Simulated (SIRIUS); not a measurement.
The calculation's input:

```
{
  "control": {
    "processing_unit": "cpu",
    "std_evp_solver_name": "lapack",
    "gen_evp_solver_name": "lapack",
    "verbosity": 2,
    "print_forces": true,
    "ortho_rf": true,
    "use_second_variation": true,
    "rmt_max": 3.0,
    "num_bands_to_print": 18,
    "save_wf": true
  },
  "parameters": {
    "electronic_structure_method": "full_potential_lapwlo",
    "xc_functionals": ["XC_GGA_X_PBE", "XC_GGA_C_PBE"],
    "core_relativity": "dirac",
    "valence_relativity": "iora",
    "num_fv_states": 18,
    "smearing": "fermi_dirac",
    "smearing_width": 0.0018374661,
    "pw_cutoff": 20,
    "gk_cutoff": 3.41,
    "lmax_apw": 10,
    "lmax_rho": 8,
    "lmax_pot": 8,
    "num_mag_dims": 0,
    "auto_rmt": 0,
    "ngridk": [8, 8, 8],
    "shiftk": [0, 0, 0],
    "num_dft_iter": 80,
    "energy_tol": 1e-07,
    "density_tol": 1e-05,
    "use_symmetry": true
  },
  "settings": {"tol_ne": 1e-10},
  "iterative_solver": {"type": "exact"},
  "mixer": {"type": "anderson", "beta": 0.5, "max_history": 8},
  "unit_cell": {
    "lattice_vectors": [[0.0, 5.2800142563, 5.2800142563], [5.2800142563, 0.0, 5.2800142563], [5.2800142563, 5.2800142563, 0.0]],
    "atom_types": ["Cl", "Na"],
    "atom_files": {"Cl": "Cl.json", "Na": "Na.json"},
    "atoms": {"Cl": [[0.5, 0.5, 0.5]], "Na": [[0.0, 0.0, 0.0]]}
  }
}
```

Command:

```sh
OMP_NUM_THREADS=1 sirius.scf --input=sirius_start.json --output=start.json
OMP_NUM_THREADS=1 sirius.scf --input=sirius.json --output=output.json --task=1
```

Below, planes, directions and counts refer to the conventional cell (a = 5.59 Å, b = 5.59 Å, c = 5.59 Å, α = 90.00°, β = 90.00°, γ = 90.00°).

Space group Fm-3m; a structure from a database of computed crystals, not necessarily the ambient phase.

Level of theory: SIRIUS 7.12.0, Kohn-Sham DFT of a periodic cell, PBE, all-electron FP-LAPW.

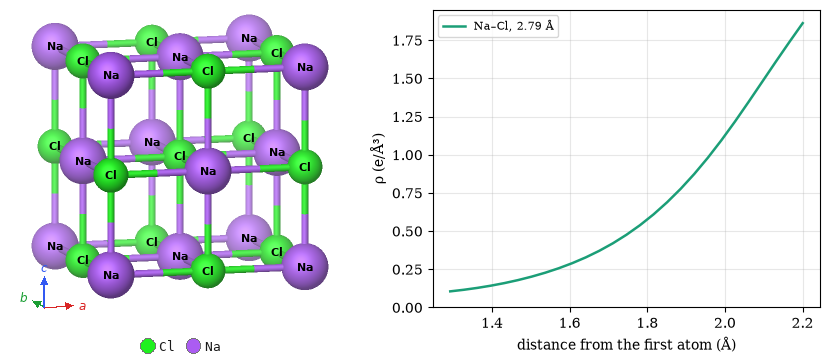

NaCl. Electron density along straight lines between neighbouring atoms. The curves leave out the atomic cores. The structure is drawn too.

**What can be read from the curves?**

Na–Cl (2.79 Å): the density is about 0.14 e/Å³ at the midpoint.

Cost: the PBE single point behind this (2 atoms in its input) took 29 s (wall time) on one thread of Arm Neoverse V2. The host was shared, so the time is rough.
